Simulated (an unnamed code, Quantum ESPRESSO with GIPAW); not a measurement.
# K2NaYF6: from the crystal structure to its NMR spectrum

What would the 19F NMR spectrum of K2NaYF6 look like, and which site gives which line?

Calculated with Quantum ESPRESSO with GIPAW 8.0dev (patched build); DFT, PBEsol, plane-wave PAW (pslibrary 1.0.0 recipes), scalar-relativistic, GIPAW; a patched development version of the program.

### 1. The structure

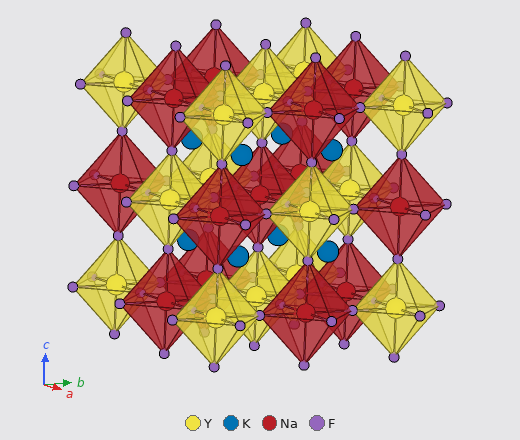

Start, viewed slightly off an axis; yttrium yellow, potassium blue, sodium red, fluorine purple. This picture shows the conventional cell, with its axes. Some periodic images of atoms are drawn too.

The cell is a computed entry of the Materials Project; it need not be the form that is stable at ambient conditions.

This structure had its atoms relaxed beforehand (DFT, PBEsol, plane-wave PAW, default files (PAW set soft_2), scalar-relativistic, the unnamed code), starting from the database entry, since shieldings follow bond lengths closely.

### 2. The SCF step

GIPAW is a response on top of the ground state, so the wavefunctions come first. Their errors pass straight into the induced current, hence the tight threshold. No empty states are asked for: the response is solved without them. The mesh has a spacing of 0.41 Å⁻¹ at most. The PAW files were made with ld1.x from the pslibrary 1.0.0 recipes, with GIPAW reconstruction switched on (the recipe of F slightly mended, as the packaged one fails to give a sound file).

Input file run_scf.py:

```python
from ase import Atoms
from ase.calculators.espresso import Espresso, EspressoProfile

atoms = Atoms(
    ['Y', 'K', 'K', 'Na', 'F', 'F', 'F', 'F', 'F', 'F'],
    cell=[
        [0.00000000, 4.45828600, 4.45828600],
        [4.45828600, 0.00000000, 4.45828600],
        [4.45828600, 4.45828600, 0.00000000],
    ],
    scaled_positions=[
        [-0.00000000, -0.00000000, 0.00000000],
        [0.25000000, 0.25000000, 0.25000000],
        [0.75000000, 0.75000000, 0.75000000],
        [0.50000000, 0.50000000, 0.50000000],
        [0.75781610, 0.75781610, 0.24218390],
        [0.75781610, 0.24218390, 0.75781610],
        [0.24218390, 0.75781610, 0.24218390],
        [0.24218390, 0.75781610, 0.75781610],
        [0.24218390, 0.24218390, 0.75781610],
        [0.75781610, 0.24218390, 0.24218390],
    ],
    pbc=True,
)
atoms.calc = Espresso(
    profile=EspressoProfile(command='mpirun -np 4 pw.x -nk 4', pseudo_dir='./'),
    pseudopotentials={
        'Y': 'Y.pbesol-spn-kjpaw_psl.1.0.0-gipaw.UPF',
        'K': 'K.pbesol-spn-kjpaw_psl.1.0.0-gipaw.UPF',
        'Na': 'Na.pbesol-spn-kjpaw_psl.1.0.0-gipaw.UPF',
        'F': 'F.pbesol-n-kjpaw_psl.1.0.0-gipaw.UPF',
    },
    input_data={
        'control': {'calculation': 'scf', 'prefix': 'x', 'outdir': './tmp/'},
        'system': {'ecutwfc': 75, 'ecutrho': 450, 'nbnd': 40},
        'electrons': {'conv_thr': 1.0e-10, 'mixing_beta': 0.7, 'electron_maxstep': 100},
    },
    kpts=(3, 3, 3),
    koffset=(0, 0, 0),
)
print('energy', atoms.get_potential_energy(), 'eV')
```

ASE writes espresso.pwi from it and starts pw.x, whose log goes to espresso.pwo.

Input file espresso.pwi:

```
&CONTROL
   calculation      = 'scf'
   outdir           = './tmp/'
   prefix           = 'x'
   pseudo_dir       = './'
/
&SYSTEM
   nbnd             = 40
   ecutwfc          = 75
   ecutrho          = 450
   ntyp             = 4
   nat              = 10
   ibrav            = 0
/
&ELECTRONS
   electron_maxstep = 100
   conv_thr         = 1e-10
   mixing_beta      = 0.7
/
&IONS
/
&CELL
/
&FCP
/
&RISM
/
ATOMIC_SPECIES
Y 88.90584 Y.pbesol-spn-kjpaw_psl.1.0.0-gipaw.UPF
K 39.0983 K.pbesol-spn-kjpaw_psl.1.0.0-gipaw.UPF
Na 22.98976928 Na.pbesol-spn-kjpaw_psl.1.0.0-gipaw.UPF
F 18.998403163 F.pbesol-n-kjpaw_psl.1.0.0-gipaw.UPF

K_POINTS automatic
3 3 3  0 0 0

CELL_PARAMETERS angstrom
0.00000000000000 4.45828600000000 4.45828600000000
4.45828600000000 0.00000000000000 4.45828600000000
4.45828600000000 4.45828600000000 0.00000000000000

ATOMIC_POSITIONS angstrom
Y 0.0000000000 0.0000000000 0.0000000000  
K 2.2291430000 2.2291430000 2.2291430000  
K 6.6874290000 6.6874290000 6.6874290000  
Na 4.4582860000 4.4582860000 4.4582860000  
F 4.4582860000 4.4582860000 6.7571218184  
F 4.4582860000 6.7571218184 4.4582860000  
F 4.4582860000 2.1594501816 4.4582860000  
F 6.7571218184 4.4582860000 4.4582860000  
F 4.4582860000 4.4582860000 2.1594501816  
F 2.1594501816 4.4582860000 4.4582860000
```

Started as:

```sh
> python run_scf.py
```

Output:

```text
Warning: card &CELL ignored
Warning: card &FCP ignored
Warning: card &RISM ignored

     using ibrav=0 with symmetry is DISCOURAGED, use correct ibrav instead

     bravais-lattice index     =            0
     lattice parameter (alat)  =      11.9147  a.u.
     unit-cell volume          =    1195.9978 (a.u.)^3
     number of atoms/cell      =           10
     number of atomic types    =            4
     number of electrons       =        80.00
     number of Kohn-Sham states=           40
     kinetic-energy cutoff     =      75.0000  Ry
     charge density cutoff     =     450.0000  Ry
     scf convergence threshold =      1.0E-10
     mixing beta               =       0.7000
     number of iterations used =            8  plain     mixing
     Exchange-correlation= SLA-PW-PSX-PSC
                           (   1   4  10   8   0   0   0)
[...]
Y                11.00    88.90584     Y ( 1.00)
     K                 9.00    39.09830     K ( 1.00)
     Na                9.00    22.98977     Na( 1.00)
     F                 7.00    18.99840     F ( 1.00)

     48 Sym. Ops., with inversion, found
[...]
number of k points=     4
[...]
Dense  grid:   192905 G-vectors     FFT dimensions: (  81,  81,  81)

     Smooth grid:   105083 G-vectors     FFT dimensions: (  72,  72,  72)

     Initial potential from superposition of free atoms

     starting charge      79.9527, renormalised to      80.0000
     Starting wfcs are   58 randomized atomic wfcs

     Self-consistent Calculation

     iteration #  1     ecut=    75.00 Ry     beta= 0.70
     Davidson diagonalization with overlap
     ethr =  1.00E-02,  avg # of iterations =  1.0

     total energy              =    -963.23632411 Ry
     estimated scf accuracy    <       1.32960164 Ry

     iteration #  2     ecut=    75.00 Ry     beta= 0.70
     Davidson diagonalization with overlap
     ethr =  1.66E-03,  avg # of iterations =  4.2

     total energy              =    -963.49230568 Ry
     estimated scf accuracy    <       2.00990639 Ry

     iteration #  3     ecut=    75.00 Ry     beta= 0.70
     Davidson diagonalization with overlap
     ethr =  1.66E-03,  avg # of iterations =  3.8

     total energy              =    -963.88855399 Ry
     estimated scf accuracy    <       0.00876329 Ry

[...]
total energy              =    -963.89593916 Ry
[...]
iteration # 12     ecut=    75.00 Ry     beta= 0.70
     Davidson diagonalization with overlap
     ethr =  3.23E-12,  avg # of iterations =  5.0

     total energy              =    -963.89593916 Ry
     estimated scf accuracy    <          1.9E-10 Ry

     iteration # 13     ecut=    75.00 Ry     beta= 0.70
     Davidson diagonalization with overlap
     ethr =  2.33E-13,  avg # of iterations =  4.8

     End of self-consistent calculation
     [one-electron energies left out]

!    total energy              =    -963.89593916 Ry
     total all-electron energy =    -10692.827072 Ry
     estimated scf accuracy    <          7.5E-12 Ry

     The total energy is the sum of the following terms:
     one-electron contribution =    -305.67416634 Ry
     hartree contribution      =     193.07474509 Ry
     xc contribution           =    -111.51098765 Ry
     ewald contribution        =    -356.33319967 Ry
     one-center paw contrib.   =    -383.45233059 Ry

     convergence has been achieved in  13 iterations
[...]
JOB DONE.
```

The job ended after 46 s (4 MPI ranks of Arm Neoverse V1, shared host; peak memory 1.5 GiB; 3 min of CPU time).

It converged in 13 cycles to an estimated accuracy of 7e-12 Ry, on 4 irreducible k-points.

[end of part 1 of 2]

[Banner, clock, file and message-heading lines were taken out of the pw.x and gipaw.x logs.]

[Logs are printed without paths, hosts, clocks, repeated set-up lines and the standing remarks that a program may print on its own settings, such as how far it seeks lower states.]

[Hosts, paths, dates, database ids (printed as entryN), source tags and the programs' standing remarks are cut or masked in the printed files.]

[Where no reference line passes its bar on scatter, no shift is given, so a measured shift of this compound may stand uncompared.]
